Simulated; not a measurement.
# Al_H in AlH₃: formation energy and charge states

Al on an H site (Al_H) in AlH₃ (Fd3̄m), in a supercell of 128 atoms. The total energies were computed with r²SCAN, at geometries from LDA. Zero on the horizontal axis is the valence edge.

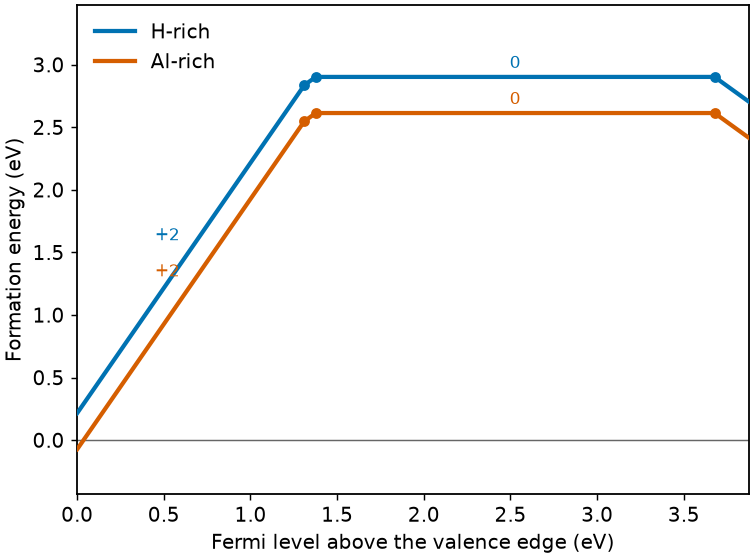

As the Fermi level rises through the gap, the lowest state goes +2 → +1 → 0 → −1. The transition levels are ε(+2/+1) = 1.31 eV, ε(+1/0) = 1.38 eV and ε(0/−1) = 3.68 eV, counted from the valence edge. ε(0/−1) lies so close to a band edge that a cell of 128 atoms can't tell it from a shallow level. ε(−1/−2) lies less than 0.2 eV outside the gap, too little to rule it out inside. The range of +1 is narrower than the shift that the finite-size corrections give these levels, so it is uncertain. Going from H-rich to Al-rich conditions lowers all formation energies by 0.29 eV and leaves the transition levels where they are. Under Al-rich conditions the energy falls below zero for some positions of the Fermi level, where the crystal would take up the defect by itself. Compounds other than the host aren't considered in these limits. Charge states from +2 to −2 were run. Charged states carry corrections for the periodic images and the potential's zero, of up to 1.16 eV. The gap is 3.87 eV in r²SCAN, as a rule still less than the measured one. The host's structure is taken as given; whether AlH₃ has it at room conditions isn't tested.

Wall times in the study that this comes from, which may hold more runs than are used here, all on 4 threads of Arm Neoverse V2, shared host:

| run | level | formula | atoms | charge | k-mesh | cutoff | wall time |
| --- | --- | --- | --- | --- | --- | --- | --- |
| SCF | r2SCAN | Al33H95 | 128 | -2 | 1×1×1 | 500 eV | 26 s |
| SCF and fields at the nuclei | r2SCAN, spin-polarised | Al33H95 | 128 | -1 | 1×1×1 | 500 eV | 90 s |
| SCF | r2SCAN | Al33H95 | 128 | 0 | 1×1×1 | 500 eV | 24 s |
| SCF and fields at the nuclei | r2SCAN, spin-polarised | Al33H95 | 128 | +1 | 1×1×1 | 500 eV | 92 s |
| SCF | r2SCAN | Al33H95 | 128 | +2 | 1×1×1 | 500 eV | 21 s |
| SCF and bands | r2SCAN | AlH3 | 16 | 0 | 2×2×2 | 500 eV | 4.2 s |
| place-levels (post-processing) | r2SCAN | Al33H95 | 128 | 0 | – | – | 0.33 s |

Each time is that of one step. Some steps read the files of earlier runs, which need not all be listed here.
